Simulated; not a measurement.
## SiH4O: geometry relaxation

System: SiH4O.
Method: RKS PBE0-D4/def2-TZVP.

Figures and captions count atoms from 1; the log counts them from 0 in places.

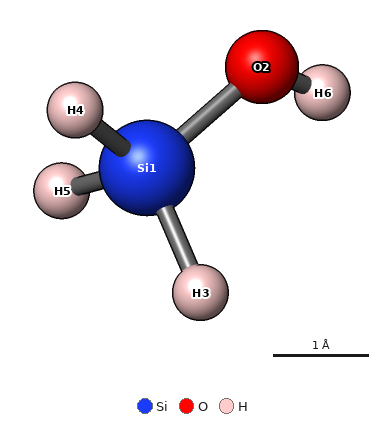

Fig. 1: The structure as given in the input (ball-and-stick view, seen at a tilt; atoms are numbered from 1 in the order of the input). Bond lengths as drawn: H–O 0.96 Å, H–Si 1.48 to 1.49 Å and O–Si 1.65 Å.

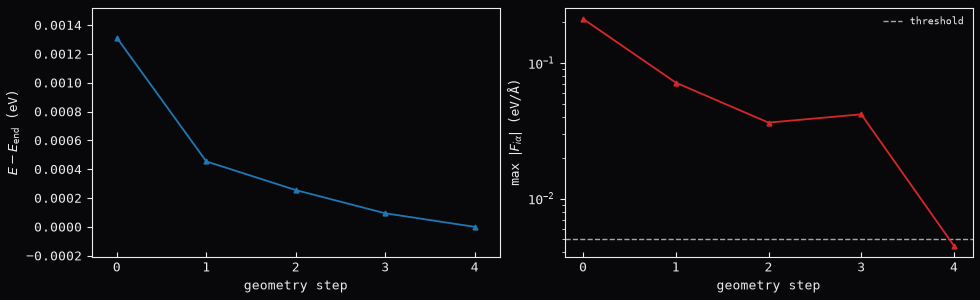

Fig. 2: Progress of the relaxation, step by step (the first geometry is step 0 here and step 1 in the log).

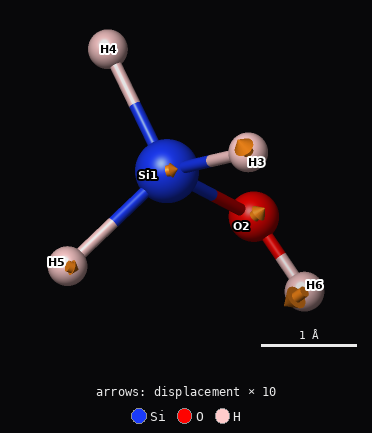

Fig. 3: The starting structure with the displacements as orange arrows, magnified 10 times (ball-and-stick view, seen at a tilt). The two geometries are laid on each other by the best rigid fit. The energy falls by 0.001 eV in 4 geometry steps. The largest force component goes from 0.21 to 0.0045 eV/Å. The largest move after the best rigid fit is that of H6, 0.033 Å. By element the largest moves are H 0.033 Å, O 0.017 Å, Si 0.012 Å. Among the contacts that change: Si1–O2 1.653 → 1.648 Å. (Atoms are counted from 1 in the order of the input.)

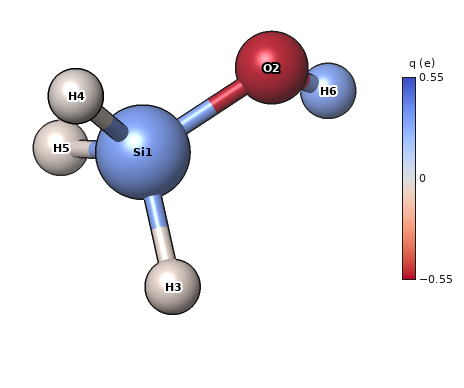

Fig. 4: Mulliken charges, as the colour of each atom (ball-and-stick view, seen at a tilt; atoms are numbered from 1 in the order of the input; Mulliken charges depend strongly on the basis). By element: Si +0.33, O −0.53 and H −0.05 to +0.32 e.

These pictures come from the run below.

## The input
```yaml
crystal:
  periodic: [false, false, false]
  atoms:
    - {symbol: Si, position_ang: [0.264992, 0.320997, -1.717624]}
    - {symbol: O, position_ang: [-1.091345, 0.070967, -0.806896]}
    - {symbol: H, position_ang: [-0.098028, 0.604377, -3.134550]}
    - {symbol: H, position_ang: [0.944797, 1.495489, -1.128539]}
    - {symbol: H, position_ang: [1.168661, -0.859866, -1.701767]}
    - {symbol: H, position_ang: [-1.691878, -0.618078, -1.093231]}
basis:
  gaussian: {orbitals: def2-TZVP}
hamiltonian: {xc: pbe0, dispersion: d4}
relax: {f_tol: 0.005, max_steps: 200}
```

Run as:
```bash
dft run in.yaml --threads 4 --pin off --events-out ev --progress --plain --max-ram 9574MiB
```

## Log
```
Functional definition: PBE0
  name "PBE0"
  cite "Adamo & Barone, J. Chem. Phys. 110, 6158 (1999) doi:10.1063/1.478522"
  cite "Perdew, Burke & Ernzerhof, Phys. Rev. Lett. 77, 3865 (1996) doi:10.1103/PhysRevLett.77.3865"
  parent pbe
  parameter a = 0.25
  parameter kappa = 0.804
  parameter beta = 0.06672455060314922
  exchange = (1 - a)*pbe_x(kappa = kappa, mu = beta*pi^2/3) + a*exact_x
  correlation = pbe_c(beta = beta)
595 factors; their error is unknown
mean field evaluation 1: about -9982.2187 eV, gradient 5.0e1 eV
mean field evaluation 2: about -9974.4647 eV, gradient 8.2e1 eV
mean field evaluation 4: about -9986.1915 eV, gradient 1.1e0 eV
mean field evaluation 8: about -9986.2320 eV, gradient 1.8e-1 eV
mean field -9986.23198761 eV, -366.9872566336 hartree, gradient 4.2e-5 eV, S^2 0.000000; 0 other end points of the search recorded, 0 dependent functions left out
the calculation of the forces begins
reference -9986.23201301 eV, -366.9872575670 hartree; 13, 13 occupied and 79, 79 virtual orbitals, 595 factors
relax step   1: F+E_penalty+E_count = -9986.28497067 eV  Δ(F+E_penalty+E_count) = +0.000e0 eV  max|allowed force component| = 2.124e-1 eV/Å  Δτ_max = 0.0000 Å  (23 SCF iters, accepted)
these checks for a lower state are left out or cut short: starts, cluster_reference, orbital_swaps, neighbouring_geometries, increment
595 factors; their error is unknown
mean field evaluation 16: about -9986.1945 eV, gradient 4.6e-1 eV
mean field -9986.23284272 eV, -366.9872880582 hartree, gradient 8.5e-6 eV, S^2 0.000000; 0 other end points of the search recorded, 0 dependent functions left out
the calculation of the forces begins
reference -9986.23286812 eV, -366.9872889917 hartree; 13, 13 occupied and 79, 79 virtual orbitals, 595 factors
relax step   2: F+E_penalty+E_count = -9986.28582903 eV  Δ(F+E_penalty+E_count) = -8.584e-4 eV  max|allowed force component| = 7.179e-2 eV/Å  Δτ_max = 0.0090 Å  (28 SCF iters, accepted)
these checks for a lower state are left out or cut short: starts, cluster_reference, orbital_swaps, neighbouring_geometries, increment
595 factors; their error is unknown
mean field -9986.23303324 eV, -366.9872950596 hartree, gradient 8.5e-6 eV, S^2 0.000000; 0 other end points of the search recorded, 0 dependent functions left out
the calculation of the forces begins
reference -9986.23305863 eV, -366.9872959927 hartree; 13, 13 occupied and 79, 79 virtual orbitals, 595 factors
relax step   3: F+E_penalty+E_count = -9986.28602821 eV  Δ(F+E_penalty+E_count) = -1.992e-4 eV  max|allowed force component| = 3.637e-2 eV/Å  Δτ_max = 0.0036 Å  (28 SCF iters, accepted)
these checks for a lower state are left out or cut short: starts, cluster_reference, orbital_swaps, neighbouring_geometries, increment
595 factors; their error is unknown
mean field evaluation 32: about -9986.2332 eV, gradient 1.8e-1 eV
mean field -9986.23319293 eV, -366.9873009281 hartree, gradient 8.3e-6 eV, S^2 0.000000; 0 other end points of the search recorded, 0 dependent functions left out
the calculation of the forces begins
reference -9986.23321831 eV, -366.9873018608 hartree; 13, 13 occupied and 79, 79 virtual orbitals, 595 factors
relax step   4: F+E_penalty+E_count = -9986.28618939 eV  Δ(F+E_penalty+E_count) = -1.612e-4 eV  max|allowed force component| = 4.189e-2 eV/Å  Δτ_max = 0.0163 Å  (27 SCF iters, accepted)
these checks for a lower state are left out or cut short: starts, cluster_reference, orbital_swaps, neighbouring_geometries, increment
595 factors; their error is unknown
mean field -9986.23328422 eV, -366.9873042830 hartree, gradient 8.4e-6 eV, S^2 0.000000; 0 other end points of the search recorded, 0 dependent functions left out
the calculation of the forces begins
reference -9986.23330960 eV, -366.9873052159 hartree; 13, 13 occupied and 79, 79 virtual orbitals, 595 factors
relax step   5: F+E_penalty+E_count = -9986.28628302 eV  Δ(F+E_penalty+E_count) = -9.363e-5 eV  max|allowed force component| = 4.481e-3 eV/Å  Δτ_max = 0.0104 Å  (28 SCF iters, accepted)
595 factors; their error is unknown
mean field -9986.23328422 eV, -366.9873042830 hartree, gradient 4.4e-5 eV, S^2 0.000000; 1 other end points of the search recorded, 0 dependent functions left out
the calculation of the forces begins
reference -9986.23330960 eV, -366.9873052159 hartree; 13, 13 occupied and 79, 79 virtual orbitals, 595 factors
Total energy: -9986.28630840 eV, -366.9892528859 hartree
Atom 0 at     0.256121     0.325100    -1.725435 Å, force    -0.000345     0.000067     0.000044 eV/Å
Atom 1 at    -1.097861     0.081705    -0.818377 Å, force    -0.004291    -0.003364    -0.000957 eV/Å
Atom 2 at    -0.079710     0.614747    -3.146774 Å, force    -0.000085     0.000327    -0.001007 eV/Å
Atom 3 at     0.944092     1.489636    -1.123597 Å, force     0.000380     0.000485     0.000438 eV/Å
Atom 4 at     1.155407    -0.861295    -1.700880 Å, force    -0.000140    -0.000932     0.000119 eV/Å
Atom 5 at    -1.680850    -0.636007    -1.067544 Å, force     0.004481     0.003417     0.001363 eV/Å
Dipole moment:    -0.094416    -0.220455    -0.149162 e Å
```

## Trajectory as extended XYZ (Å, eV, eV/Å), 5 frames, from step=1 to step=5
```
6
Properties=species:S:1:pos:R:3:forces:R:3 step=1 energy=-9986.28497
Si    0.2650    0.3210   -1.7176   -0.2124   0.0070  -0.0038
O    -1.0913    0.0710   -0.8069    0.1249   0.0089  -0.0455
H    -0.0980    0.6044   -3.1345    0.0412  -0.0027   0.0003
H     0.9448    1.4955   -1.1285    0.0192  -0.0034   0.0232
H     1.1687   -0.8599   -1.7018    0.0247  -0.0119   0.0145
H    -1.6919   -0.6181   -1.0932    0.0024   0.0021   0.0112
6
Properties=species:S:1:pos:R:3:forces:R:3 step=2 energy=-9986.28583
Si    0.2591    0.3224   -1.7225   -0.0718  -0.0047   0.0493
O    -1.0907    0.0709   -0.8055    0.0683   0.0076  -0.0621
H    -0.0929    0.6059   -3.1417    0.0096   0.0012   0.0072
H     0.9453    1.4900   -1.1254   -0.0025   0.0108  -0.0016
H     1.1679   -0.8557   -1.6999    0.0010  -0.0140  -0.0076
H    -1.6915   -0.6196   -1.0875   -0.0045  -0.0008   0.0147
6
Properties=species:S:1:pos:R:3:forces:R:3 step=3 energy=-9986.28603
Si    0.2581    0.3226   -1.7224   -0.0142   0.0023   0.0247
O    -1.0906    0.0723   -0.8068    0.0207  -0.0036  -0.0364
H    -0.0899    0.6069   -3.1419    0.0010   0.0023  -0.0004
H     0.9437    1.4910   -1.1254   -0.0007   0.0016  -0.0017
H     1.1655   -0.8575   -1.7009   -0.0020  -0.0031  -0.0026
H    -1.6896   -0.6213   -1.0850   -0.0048   0.0006   0.0163
6
Properties=species:S:1:pos:R:3:forces:R:3 step=4 energy=-9986.28619
Si    0.2574    0.3238   -1.7247   -0.0103  -0.0101   0.0004
O    -1.0946    0.0763   -0.8156    0.0314   0.0419   0.0134
H    -0.0821    0.6121   -3.1458    0.0007   0.0007   0.0035
H     0.9432    1.4902   -1.1238   -0.0021  -0.0006   0.0004
H     1.1614   -0.8593   -1.7019   -0.0042   0.0017   0.0003
H    -1.6881   -0.6293   -1.0709   -0.0154  -0.0336  -0.0179
6
Properties=species:S:1:pos:R:3:forces:R:3 step=5 energy=-9986.28628
Si    0.2561    0.3251   -1.7254   -0.0003   0.0001   0.0000
O    -1.0979    0.0817   -0.8184   -0.0043  -0.0034  -0.0010
H    -0.0797    0.6147   -3.1468   -0.0001   0.0003  -0.0010
H     0.9441    1.4896   -1.1236    0.0004   0.0005   0.0004
H     1.1554   -0.8613   -1.7009   -0.0001  -0.0009   0.0001
H    -1.6808   -0.6360   -1.0675    0.0045   0.0034   0.0014
```

## Key numbers

- outcome: converged
- total energy: −9986.2863 eV
- mean-field energy: −9986.2333 eV
- dispersion energy: −0.0530 eV
- SCF solution under orbital rotations: stable
- largest force (length of the vector) at the end: 0.006 eV/Å
- dipole moment: 1.36 D
- hardware: 4 threads of Arm Neoverse V2, 23 GiB of memory available, shared host
- wall time: 2.7 s (CPU time 9.2 s)
- peak memory: 0.48 GiB
